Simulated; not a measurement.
# InGaAs2: scans of the energy surface, part 3 of 3

Aim: for InGaAs2, break the symmetry and see whether a relaxation comes back and disturb the structure and relax it again.

DFT PBEsol, scalar-relativistic, plane waves, PAW. Earlier steps stand in the parts before.

## 10. Relaxing from there

input.yaml

```yaml
crystal:
  lattice:
    - [4.1441162563, 0.0, 0.0]
    - [0.0, 4.1441162563, 0.0]
    - [0.0, 0.0, 5.9039978377]
  atoms:
    - { symbol: In, position: [0.0201455426, 0.0051012109, 0.5051727642] }
    - { symbol: Ga, position: [0.4907778127, 0.4909241124, 0.0050183934] }
    - { symbol: As, position: [0.4940904, 0.0012417463, 0.7675869647] }
    - { symbol: As, position: [-0.0050137554, 0.5027329304, 0.2222218777] }
basis:
  ecutwfc: 420
kpoints:
  mp_grid: { grid: [8, 8, 6] }
hamiltonian:
  xc: pbesol
scf:
  occupations: { method: gaussian, width: 0.15 }
output:
  forces: true
  stress: true
  eigenvalues: true
relax:
  adjacent_minimum: "off"
  f_tol: 0.01
  max_steps: 80
  cell: { stress_tol: 0.1 }
```

On the command line:

```console
> dft run input.yaml --threads 1 --pin off --max-ram 2560MiB --backend cpu --events-out ev --progress --plain --runs-dir out
```

Log:

```text
Warning: RAYON_NUM_THREADS=1 ignored (pool sized by the plan → 1); use --threads N
Engine: dft, x86_64-unknown-linux-gnu
Pseudopotentials: kind: paw
Pseudopotential: In, paw, valence charge 13, recommended cutoff 420 eV (normal), In.paw
Pseudopotential: Ga, paw, valence charge 13, recommended cutoff 420 eV (normal), Ga.paw
Pseudopotential: As, paw, valence charge 15, recommended cutoff 420 eV (normal), As.paw
Functional definition: PBEsol
  exchange = pbesol_x
  correlation = pbesol_c
Crystal: 4 atoms, lattice volume = 101.393 Å³
Basis set: ecut = 420 eV, 1955 PW (Γ), exchange–correlation on 60×60×80 points (8 copies of the dense FFT grid, shifted against one another)
Bands: 34, of which v1, the nominal top of the filled ones, is band 28 counted from 1 (27 counted from 0)
Symmetry: 1 space group operations
Space group: P1 (ITA 1), of the structure as read, at distance tolerance 4.7e-5 Å
k-points: 196 of 384 (time reversal used)
Non-local potential: In, projectors of the file, l = 0: 2, l = 1: 2, l = 2: 2, l = 3: 2
Non-local potential: Ga, projectors of the file, l = 0: 2, l = 1: 2, l = 2: 3, l = 3: 1
Non-local potential: As, projectors of the file, l = 0: 2, l = 1: 2, l = 2: 3, l = 3: 1
PAW form: soft (Blöchl's): semilocal exchange-correlation on the pseudo side does not see the compensation charge
PAW frozen core: In, regenerated for the run's functional, and the local potential with it (the file was generated under x = pbe(κ = 0.804, μ = 0.2195149727645171), c = pbe(β = 0.06672455060314922))
PAW frozen core: Ga, regenerated for the run's functional, and the local potential with it (the file was generated under x = pbe(κ = 0.804, μ = 0.2195149727645171), c = pbe(β = 0.06672455060314922))
PAW frozen core: As, regenerated for the run's functional, and the local potential with it (the file was generated under x = pbe(κ = 0.804, μ = 0.2195149727645171), c = pbe(β = 0.06672455060314922))
PAW one-centre angular grid: In, 590 points (default); XC on 64 Gauss nodes
PAW one-centre angular grid: Ga, 590 points (default); XC on 64 Gauss nodes
PAW one-centre angular grid: As, 590 points (default); XC on 64 Gauss nodes
Initial density: superposition of atomic densities (neutral atoms: chi_scale 0, normalization atom), corrected by the library's trained network
Initial wavefunctions: pseudopotential atomic-orbital guess
Functional: x = pbesol(κ = 0.804, μ = 0.12345679012345678), c = pbesol(β = 0.046)
SCF iter   1: F=—  HF=-18895.528042 eV  |F-HF|=—  |Δ(HF+E_count)|=         —  Δρ=3.87e-3  dr2=2.46e-2  ethr=1.77e-3  ⟨swp⟩=5.9  Hψ=26784  notcnv=0
preconditioner: auto → Resta (q_TF=auto, 2.471 Å⁻¹)  ε∞=3.4  [insulator: Δε(μ)=0.277 eV  Ē_g=14.170 eV  σ=0.150 eV  W_gap=0.54  n_scr=28 (ndim 8)  ℏωp=22.1 eV  f_vac=0.094  D(μ)=0.06/eV (n_scr^D=0)  ε∞_Penn≈3.4]
SCF iter   2: F=—  HF=-18895.519413 eV  |F-HF|=—  |Δ(HF+E_count)|=   8.63e-3  Δρ=1.81e-3  dr2=5.14e-3  ethr=4.39e-5  ⟨swp⟩=2.1  Hψ=13559  notcnv=0
SCF iter   3: F=—  HF=-18895.518433 eV  |F-HF|=—  |Δ(HF+E_count)|=   9.80e-4  Δρ=5.30e-4  dr2=4.52e-4  ethr=9.18e-6  ⟨swp⟩=2.1  Hψ=9859  notcnv=0
SCF iter   4: F=—  HF=-18895.518457 eV  |F-HF|=—  |Δ(HF+E_count)|=   2.38e-5  Δρ=2.53e-4  dr2=9.97e-5  ethr=8.07e-7  ⟨swp⟩=2.0  Hψ=9859  notcnv=0
SCF iter   5: F=—  HF=-18895.518477 eV  |F-HF|=—  |Δ(HF+E_count)|=   2.04e-5  Δρ=1.17e-4  dr2=1.69e-5  ethr=1.78e-7  ⟨swp⟩=2.0  Hψ=9827  notcnv=0
SCF iter   6: F=—  HF=-18895.518492 eV  |F-HF|=—  |Δ(HF+E_count)|=   1.42e-5  Δρ=2.92e-5  dr2=8.14e-7  ethr=3.03e-8  ⟨swp⟩=2.0  Hψ=9860  notcnv=0
SCF iter   7: F=-18895.518493 eV  HF=-18895.518493 eV  |F-HF|=6.15e-8  |Δ(HF+E_count)|=   1.41e-6  Δρ=8.78e-6  dr2=6.30e-8  ethr=1.79e-10  ⟨swp⟩=7.3  Hψ=35241  notcnv=0
SCF 1 converged in 7 iterations: F = -18895.518493 eV  dr2 = 6.30e-8
relax step   1: F+E_penalty+E_count = -18895.51849310 eV  Δ(F+E_penalty+E_count) = +0.000e0 eV  max|allowed force component| = 9.082e-1 eV/Å  Δτ_max = 0.0000 Å  P = +0.240 GPa  Ω = 101.393 Å³  (7 SCF iters, dr2 threshold 1.00e-7 eV, accepted)
Crystal: 4 atoms, lattice volume = 100.038 Å³
Basis set: ecut = 420 eV, 1929 PW (Γ), exchange–correlation on 60×60×80 points (8 copies of the dense FFT grid, shifted against one another)
Initial density: handed on by an earlier stage of this run
Initial wavefunctions: those handed on with the density
iter 1 solved again at ethr=3.25e-5 eV; its pass at ethr=3.10e-3 eV (dr2=1.82e-2 eV) is discarded
SCF iter   1: F=—  HF=-18895.590928 eV  |F-HF|=—  |Δ(HF+E_count)|=         —  Δρ=5.74e-3  dr2=1.80e-2  ethr=3.25e-5  ⟨swp⟩=1.7  Hψ=33621  notcnv=0
preconditioner: auto → Resta (q_TF=auto, 2.477 Å⁻¹)  ε∞=3.4  [insulator: Δε(μ)=0.428 eV  Ē_g=14.263 eV  σ=0.150 eV  W_gap=0.57  n_scr=28 (ndim 8)  ℏωp=22.3 eV  f_vac=0.075  D(μ)=0.07/eV (n_scr^D=0)  ε∞_Penn≈3.4]
SCF iter   2: F=—  HF=-18895.586031 eV  |F-HF|=—  |Δ(HF+E_count)|=   4.90e-3  Δρ=2.64e-3  dr2=3.89e-3  ethr=3.21e-5  ⟨swp⟩=2.0  Hψ=7652  notcnv=0
SCF iter   3: F=—  HF=-18895.585361 eV  |F-HF|=—  |Δ(HF+E_count)|=   6.70e-4  Δρ=4.98e-4  dr2=2.39e-4  ethr=6.94e-6  ⟨swp⟩=2.5  Hψ=10938  notcnv=0
SCF iter   4: F=—  HF=-18895.585382 eV  |F-HF|=—  |Δ(HF+E_count)|=   2.08e-5  Δρ=1.77e-4  dr2=2.56e-5  ethr=4.27e-7  ⟨swp⟩=2.0  Hψ=12153  notcnv=0
SCF iter   5: F=—  HF=-18895.585361 eV  |F-HF|=—  |Δ(HF+E_count)|=   2.09e-5  Δρ=6.28e-5  dr2=3.89e-6  ethr=4.57e-8  ⟨swp⟩=2.0  Hψ=12150  notcnv=0
SCF iter   6: F=—  HF=-18895.585363 eV  |F-HF|=—  |Δ(HF+E_count)|=   1.68e-6  Δρ=2.04e-5  dr2=5.10e-7  ethr=6.95e-9  ⟨swp⟩=2.0  Hψ=10190  notcnv=0
SCF iter   7: F=-18895.585363 eV  HF=-18895.585363 eV  |F-HF|=1.99e-8  |Δ(HF+E_count)|=   2.53e-7  Δρ=9.19e-6  dr2=9.24e-8  ethr=7.14e-10  ⟨swp⟩=5.1  Hψ=28747  notcnv=0
SCF 2 converged in 7 iterations: F = -18895.585363 eV  dr2 = 9.24e-8
relax step   2: F+E_penalty+E_count = -18895.58536282 eV  Δ(F+E_penalty+E_count) = -6.687e-2 eV  max|allowed force component| = 3.718e-1 eV/Å  Δτ_max = 0.0983 Å  P = +0.921 GPa  Ω = 100.038 Å³  energy of the carried Pulay correction = +2.605e-4 eV  (7 SCF iters, dr2 threshold 4.00e-7 eV, accepted)
Crystal: 4 atoms, lattice volume = 101.404 Å³
Basis set: ecut = 420 eV, 1951 PW (Γ), exchange–correlation on 60×60×80 points (8 copies of the dense FFT grid, shifted against one another)
iter 1 solved again at ethr=4.15e-6 eV; its pass at ethr=3.10e-3 eV (dr2=2.32e-3 eV) is discarded
SCF iter   1: F=—  HF=-18895.605702 eV  |F-HF|=—  |Δ(HF+E_count)|=         —  Δρ=1.98e-3  dr2=2.29e-3  ethr=4.15e-6  ⟨swp⟩=2.0  Hψ=32571  notcnv=0
preconditioner: auto → Resta (q_TF=auto, 2.471 Å⁻¹)  ε∞=3.4  [insulator: Δε(μ)=0.519 eV  Ē_g=14.192 eV  σ=0.150 eV  W_gap=0.70  n_scr=28 (ndim 8)  ℏωp=22.1 eV  f_vac=0.084  D(μ)=0.07/eV (n_scr^D=0)  ε∞_Penn≈3.4]
SCF iter   2: F=—  HF=-18895.605214 eV  |F-HF|=—  |Δ(HF+E_count)|=   4.88e-4  Δρ=1.01e-3  dr2=6.61e-4  ethr=4.10e-6  ⟨swp⟩=2.0  Hψ=9213  notcnv=0
SCF iter   3: F=—  HF=-18895.605107 eV  |F-HF|=—  |Δ(HF+E_count)|=   1.07e-4  Δρ=1.36e-4  dr2=2.38e-5  ethr=1.18e-6  ⟨swp⟩=3.0  Hψ=12131  notcnv=0
SCF iter   4: F=—  HF=-18895.605108 eV  |F-HF|=—  |Δ(HF+E_count)|=   8.22e-7  Δρ=5.30e-5  dr2=3.01e-6  ethr=4.25e-8  ⟨swp⟩=2.0  Hψ=12153  notcnv=0
SCF iter   5: F=—  HF=-18895.605108 eV  |F-HF|=—  |Δ(HF+E_count)|=   1.34e-7  Δρ=2.20e-5  dr2=5.87e-7  ethr=7.14e-10  ⟨swp⟩=6.7  Hψ=30093  notcnv=0
SCF iter   6: F=-18895.605108 eV  HF=-18895.605108 eV  |F-HF|=3.02e-8  |Δ(HF+E_count)|=   3.67e-7  Δρ=9.22e-6  dr2=9.19e-8  ethr=7.14e-10  ⟨swp⟩=5.0  Hψ=26553  notcnv=0
SCF 3 converged in 6 iterations: F = -18895.605108 eV  dr2 = 9.19e-8
relax step   3: F+E_penalty+E_count = -18895.60510793 eV  Δ(F+E_penalty+E_count) = -1.975e-2 eV  max|allowed force component| = 5.490e-2 eV/Å  Δτ_max = 0.0311 Å  P = -0.032 GPa  Ω = 101.404 Å³  energy of the carried Pulay correction = -2.016e-6 eV  (6 SCF iters, dr2 threshold 4.00e-7 eV, accepted)
Crystal: 4 atoms, lattice volume = 101.425 Å³
iter 1 solved again at ethr=3.35e-7 eV; its pass at ethr=3.10e-3 eV (dr2=1.88e-4 eV) is discarded
SCF iter   1: F=—  HF=-18895.605974 eV  |F-HF|=—  |Δ(HF+E_count)|=         —  Δρ=6.91e-4  dr2=1.94e-4  ethr=3.35e-7  ⟨swp⟩=3.6  Hψ=35065  notcnv=0
preconditioner: auto → Resta (q_TF=auto, 2.471 Å⁻¹)  ε∞=3.4  [insulator: Δε(μ)=0.540 eV  Ē_g=14.192 eV  σ=0.150 eV  W_gap=0.74  n_scr=28 (ndim 8)  ℏωp=22.1 eV  f_vac=0.081  D(μ)=0.07/eV (n_scr^D=0)  ε∞_Penn≈3.4]
SCF iter   2: F=—  HF=-18895.605932 eV  |F-HF|=—  |Δ(HF+E_count)|=   4.21e-5  Δρ=3.45e-4  dr2=4.84e-5  ethr=3.35e-7  ⟨swp⟩=2.0  Hψ=10189  notcnv=0
SCF iter   3: F=—  HF=-18895.605924 eV  |F-HF|=—  |Δ(HF+E_count)|=   8.46e-6  Δρ=3.60e-5  dr2=1.05e-6  ethr=8.65e-8  ⟨swp⟩=2.0  Hψ=10138  notcnv=0
SCF iter   4: F=—  HF=-18895.605924 eV  |F-HF|=—  |Δ(HF+E_count)|=   2.88e-7  Δρ=1.78e-5  dr2=2.29e-7  ethr=3.36e-10  ⟨swp⟩=5.9  Hψ=29524  notcnv=0
SCF iter   5: F=-18895.605924 eV  HF=-18895.605924 eV  |F-HF|=2.59e-9  |Δ(HF+E_count)|=   2.32e-7  Δρ=4.80e-6  dr2=1.89e-8  ethr=3.36e-10  ⟨swp⟩=5.0  Hψ=27729  notcnv=0
SCF 4 converged in 5 iterations: F = -18895.605924 eV  dr2 = 1.89e-8
relax step   4: F+E_penalty+E_count = -18895.60592374 eV  Δ(F+E_penalty+E_count) = -8.158e-4 eV  max|allowed force component| = 2.141e-2 eV/Å  Δτ_max = 0.0097 Å  P = -0.032 GPa  Ω = 101.425 Å³  energy of the carried Pulay correction = -6.093e-6 eV  (5 SCF iters, dr2 threshold 1.88e-7 eV, accepted)
Crystal: 4 atoms, lattice volume = 101.376 Å³
iter 1 solved again at ethr=7.64e-7 eV; its pass at ethr=3.10e-3 eV (dr2=4.28e-4 eV) is discarded
SCF iter   1: F=—  HF=-18895.606397 eV  |F-HF|=—  |Δ(HF+E_count)|=         —  Δρ=1.05e-3  dr2=4.43e-4  ethr=7.64e-7  ⟨swp⟩=2.3  Hψ=28427  notcnv=0
preconditioner: auto → Resta (q_TF=auto, 2.471 Å⁻¹)  ε∞=3.4  [insulator: Δε(μ)=0.543 eV  Ē_g=14.195 eV  σ=0.150 eV  W_gap=0.74  n_scr=28 (ndim 8)  ℏωp=22.1 eV  f_vac=0.081  D(μ)=0.07/eV (n_scr^D=0)  ε∞_Penn≈3.4]
SCF iter   2: F=—  HF=-18895.606289 eV  |F-HF|=—  |Δ(HF+E_count)|=   1.08e-4  Δρ=5.05e-4  dr2=9.55e-5  ethr=7.64e-7  ⟨swp⟩=2.7  Hψ=9746  notcnv=0
SCF iter   3: F=—  HF=-18895.606274 eV  |F-HF|=—  |Δ(HF+E_count)|=   1.54e-5  Δρ=6.43e-5  dr2=2.80e-6  ethr=1.71e-7  ⟨swp⟩=2.0  Hψ=10112  notcnv=0
SCF iter   4: F=—  HF=-18895.606274 eV  |F-HF|=—  |Δ(HF+E_count)|=   4.68e-8  Δρ=1.55e-5  dr2=1.64e-7  ethr=4.99e-9  ⟨swp⟩=2.0  Hψ=10133  notcnv=0
SCF iter   5: F=—  HF=-18895.606273 eV  |F-HF|=—  |Δ(HF+E_count)|=   1.03e-7  Δρ=6.85e-6  dr2=3.23e-8  ethr=5.12e-11  ⟨swp⟩=6.0  Hψ=30887  notcnv=0
SCF iter   6: F=-18895.606273 eV  HF=-18895.606273 eV  |F-HF|=1.51e-9  |Δ(HF+E_count)|=   2.15e-8  Δρ=1.99e-6  dr2=3.66e-9  ethr=5.12e-11  ⟨swp⟩=4.0  Hψ=21954  notcnv=0
SCF 5 converged in 6 iterations: F = -18895.606273 eV  dr2 = 3.66e-9
relax step   5: F+E_penalty+E_count = -18895.60627348 eV  Δ(F+E_penalty+E_count) = -3.497e-4 eV  max|allowed force component| = 2.168e-3 eV/Å  Δτ_max = 0.0134 Å  P = -0.000 GPa  Ω = 101.376 Å³  energy of the carried Pulay correction = +3.302e-6 eV  (6 SCF iters, dr2 threshold 2.87e-8 eV, accepted)
Initial wavefunctions: pseudopotential atomic-orbital guess (no wavefunctions were taken with the density)
iter 1 solved again at ethr=2.88e-7 eV; its pass at ethr=3.10e-3 eV (dr2=1.61e-4 eV) is discarded
SCF iter   1: F=—  HF=-18895.606272 eV  |F-HF|=—  |Δ(HF+E_count)|=         —  Δρ=2.17e-6  dr2=3.93e-9  ethr=2.88e-7  ⟨swp⟩=2.0  Hψ=40117  notcnv=0
eigensolver tolerance schedule: the retry pair's looser diagonalisation over-reported the residual by 40998.69 of it (diagonalisation noise at an unbounded share of the residual, at the tolerance the schedule requests for it); recorded, not acted on — ethr = c·dr2/N_el stays at c = 1.0e-1
preconditioner: auto → Resta (q_TF=auto, 2.471 Å⁻¹)  ε∞=3.4  [insulator: Δε(μ)=0.543 eV  Ē_g=14.194 eV  σ=0.150 eV  W_gap=0.74  n_scr=28 (ndim 8)  ℏωp=22.1 eV  f_vac=0.081  D(μ)=0.07/eV (n_scr^D=0)  ε∞_Penn≈3.4]
SCF iter   2: F=—  HF=-18895.606272 eV  |F-HF|=—  |Δ(HF+E_count)|=   3.46e-7  Δρ=1.35e-6  dr2=1.62e-9  ethr=7.01e-12  ⟨swp⟩=3.0  Hψ=16424  notcnv=0
SCF iter   3: F=—  HF=-18895.606272 eV  |F-HF|=—  |Δ(HF+E_count)|=  8.48e-10  Δρ=7.26e-7  dr2=5.27e-10  ethr=2.90e-12  ⟨swp⟩=2.0  Hψ=9832  notcnv=0
SCF iter   4: F=-18895.606272 eV  HF=-18895.606272 eV  |F-HF|=9.82e-11  |Δ(HF+E_count)|=  5.78e-10  Δρ=3.02e-7  dr2=7.31e-11  ethr=1.00e-12  ⟨swp⟩=2.8  Hψ=24198  notcnv=0
SCF 6 converged in 4 iterations: F = -18895.606272 eV  dr2 = 7.31e-11
relax step   6: F+E_penalty+E_count = -18895.60627204 eV  Δ(F+E_penalty+E_count) = +1.436e-6 eV  max|allowed force component| = 2.162e-3 eV/Å  Δτ_max = 0.0000 Å  P = -0.000 GPa  Ω = 101.376 Å³  stress off target by 1.54e-2 GPa  SCF on the basis re-selected at this cell (its energy is not comparable with the rows above)  (4 SCF iters)
basis re-selected at this cell: Δ(F+E_penalty+E_count) = +1.436e-6 eV, ΔP = -0.000 GPa vs the last step (what re-selecting the basis moved, of the pressure what is left beyond the Pulay correction that the steps carried, after the strain that the cell walked since its last selection, with what the two solves' SCF thresholds leave and, on support functions, any second-order correction that the steps lacked; it is no measure of the basis error at this ecutwfc). This SCF's stress stands 1.54e-2 GPa from its target on what of the cell is left free (relax.cell.stress_tol is 1.00e-1 GPa) and its largest allowed force component is 2.16e-3 eV/Å (relax.f_tol is 1.00e-2 eV/Å): within both
SCF converged after 4 iterations
Free energy (F): -18895.606272 eV
Harris-Foulkes:  -18895.606272 eV  (|F-HF|=9.82e-11)
Internal energy: -18895.605439 eV  (E = F + TS)
E sigma→0 (E₀):  -18895.605855 eV
Entropy (-TS):   -0.000833 eV (-0.208 meV/atom)
Fermi energy:    7.862635 eV
--- Per-component energies (eV) ---
  E_band       = -638.486005
  E_kinetic    = 565.997064
  E_local      = -7265.854301  (includes V_loc(G=0)·N_el)
  E_nonlocal   = -542.018479
  E_hartree    = 3586.534009
  E_xc         = -438.962318
  E_vxc        = -316.031292  (∫ρ·V_xc dr)
  E_paw        = -9620.570912  (= ΣΔE_a)
  E_vpaw       = -253.646554  (= ΣTr[D̂ρ^β])
  E_aug_tail   = -0.000077  (compensation charges beyond the density's cutoff)
  E_ewald      = -5183.762163
  E_core_change = 3.031738  (= ΣΔE_core)
  E_smearing   = -0.000833  (= −TS)
  E_closure    = -0.000000  (closes the sum)
  Σ components = -18895.606272   (vs F -18895.606272, Δ=0.00e0)
--- Forces (eV/Å), atoms counted from 1 ---
  atom   1  In    -0.00074081    -0.00089311    -0.00031590
  atom   2  Ga     0.00216187     0.00103695     0.00085011
  atom   3  As    -0.00056519     0.00035259    -0.00053477
  atom   4  As    -0.00085535    -0.00049602     0.00000058
  max |Σ_I F_I| component: 5.17e-7 eV/Å
--- Stress (GPa, compression-positive) ---
       -0.000909      -0.002192       0.012146
       -0.002192       0.000216      -0.008461
        0.012146      -0.008461      -0.000496
  P = ⅓ Tr σ = -0.0004 GPa (-0.004 kbar)
--- Band table (eV; the first three rows and the last of 196) ---
  k-point 0: bands = ["-27.3408", "-27.3406", "-27.3385", "-27.3382", "-27.3322", "-27.3321", "-27.3257", "-27.3257", "-27.3255", "-27.3249", "-7.1101", "-7.0382", "-7.0382", "-7.0043", "-6.9721", "-6.6568", "-6.5160", "-6.5160", "-6.4504", "-6.4277", "-4.4945", "-2.2776", "1.4399", "5.2369", "5.2371", "7.6092", "7.6156", "7.7923", "7.7928", "9.2628", "9.5742", "11.5548", "11.5552", "11.5791"]
  k-point 1: bands = ["-27.3408", "-27.3406", "-27.3385", "-27.3382", "-27.3322", "-27.3321", "-27.3257", "-27.3257", "-27.3255", "-27.3250", "-7.1088", "-7.0379", "-7.0379", "-7.0041", "-6.9721", "-6.6631", "-6.5167", "-6.5167", "-6.4494", "-6.4278", "-4.3962", "-2.5233", "1.8034", "5.3383", "5.3385", "6.3093", "7.5105", "7.5109", "8.8357", "9.2404", "9.8849", "11.2489", "11.9592", "11.9597"]
  k-point 2: bands = ["-27.3408", "-27.3406", "-27.3385", "-27.3382", "-27.3323", "-27.3321", "-27.3258", "-27.3256", "-27.3255", "-27.3251", "-7.1060", "-7.0372", "-7.0372", "-7.0037", "-6.9721", "-6.6753", "-6.5181", "-6.5181", "-6.4475", "-6.4278", "-4.1172", "-3.0458", "2.6805", "5.0254", "5.6194", "5.6197", "6.9366", "6.9369", "9.3740", "9.6738", "10.4833", "10.8053", "12.9077", "12.9087"]
  k-point 195: bands = ["-27.3415", "-27.3405", "-27.3374", "-27.3372", "-27.3327", "-27.3321", "-27.3258", "-27.3256", "-27.3250", "-27.3248", "-7.0936", "-7.0936", "-7.0125", "-6.9895", "-6.9886", "-6.6240", "-6.6240", "-6.4723", "-6.4685", "-6.4169", "-2.2172", "-2.2169", "1.0716", "2.1911", "4.4784", "4.5870", "4.6737", "4.6738", "12.0015", "12.0758", "12.1371", "12.1374", "12.7611", "12.7616"]
--- Relaxed structure (5 steps of the walk, 5 accepted, 1 SCFs on fresh bases) ---
  F+E_penalty+E_count = -18895.60627204 eV   max|allowed force component| = 2.162e-3 eV/Å   (the final SCF, on the basis selected at the relaxed cell)
  cell:  # Å, volume = 101.3762 Å³
    - [4.144162249099522, 0.00020741188010452575, -0.0006084805629548942]
    - [0.00020741188010452575, 4.144170578648907, 0.00034645556997473697]
    - [-0.0008668839641037592, 0.0004935848343734044, 5.902848420408142]
  atoms:
    - { symbol: In, position: [0.00012062598490722809, 0.00014924327676645992, 0.5000049075165673] }
    - { symbol: Ga, position: [0.4997959585837872, 0.4998152815690863, -1.1024521127273433e-5] }
    - { symbol: As, position: [0.50016087060044, -0.00011872352504759523, 0.7697517693140653] }
    - { symbol: As, position: [-7.745526913457596e-5, 0.5001541986791948, 0.2302543476904944] }
```

Wall time 8.9 min (1 thread of Intel Xeon Platinum 8259CL at 2.50GHz (Skylake/Cascade Lake), shared host); peak memory 0.82 GiB.

Relaxation path:

```
step  energy from step 1 (eV/cell)  largest force component (eV/Å)  pressure (GPa)  volume (Å³)
   1                        0.0000                          0.9082            0.24       101.39
   2                       -0.0669                          0.3718            0.92       100.04
   3                       -0.0866                          0.0549           -0.03       101.40
   4                       -0.0874                          0.0214           -0.03       101.43
   5                       -0.0878                          0.0022            0.00       101.38
   6                       -0.0878                          0.0022            0.00       101.38
```

Step 1 is the start. Step 6 repeats the geometry before it on a plane-wave basis chosen anew for that cell, so its energy need not be comparable with the rows above.

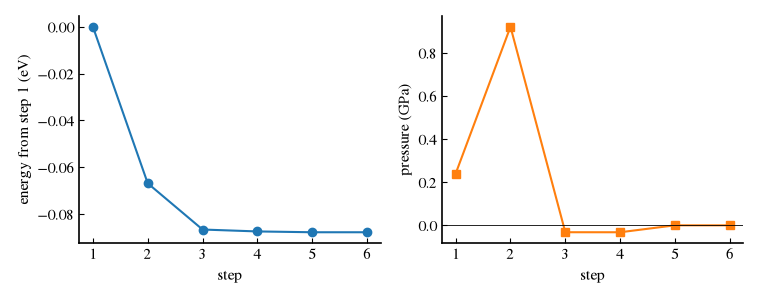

Energy and pressure along the relaxation.

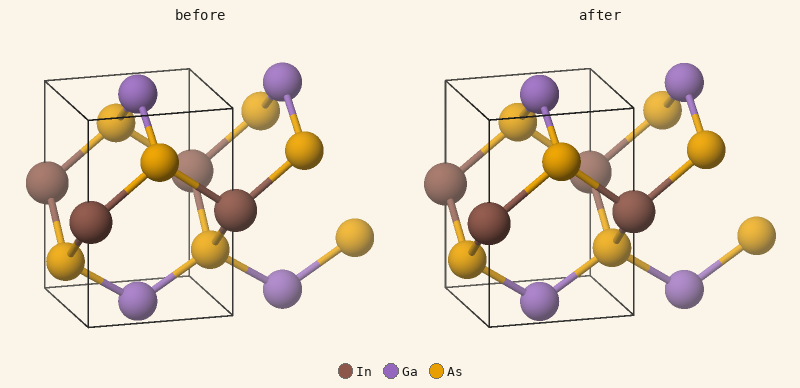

Before and after, at one scale.

|  | before | after | change |
| --- | --- | --- | --- |
| a (Å) | 4.144 | 4.144 | 0.0 % |
| b (Å) | 4.144 | 4.144 | 0.0 % |
| c (Å) | 5.904 | 5.903 | 0.0 % |
| β (°) | 90.00 | 90.02 | 0.0 % |
| volume (Å³/atom) | 25.35 | 25.34 | 0.0 % |
| shortest distance (Å) | 2.422 | 2.478 | +2.3 % |
| space group (0.01 Å) | P1 | P-4m2 | changed |

## 11. Results

This closing draws on all 3 parts. Changes of volume or cell count from the first structure of part 1.

| quantity | value |
| --- | --- |
| cost of the disturbance (test of stability by relaxation, step 8) | 21.9 meV/atom |
| end of the relaxation, from the reference (test of stability by relaxation, step 8) | +0.0 meV/atom |
| final space group (test of stability by relaxation, step 8) | P-4m2 (tolerance 0.05 Å; reference P-4m2) |
| volume change (test of stability by relaxation, step 8) | -0.02 % |

What this shows: Symmetry broken, then relaxed, step 6: this part did not finish, so it gives no result. Test of stability by relaxation, step 8: the relaxation returns to the undisturbed structure, within 1.5 meV/atom: a sign of a true local minimum against this disturbance.
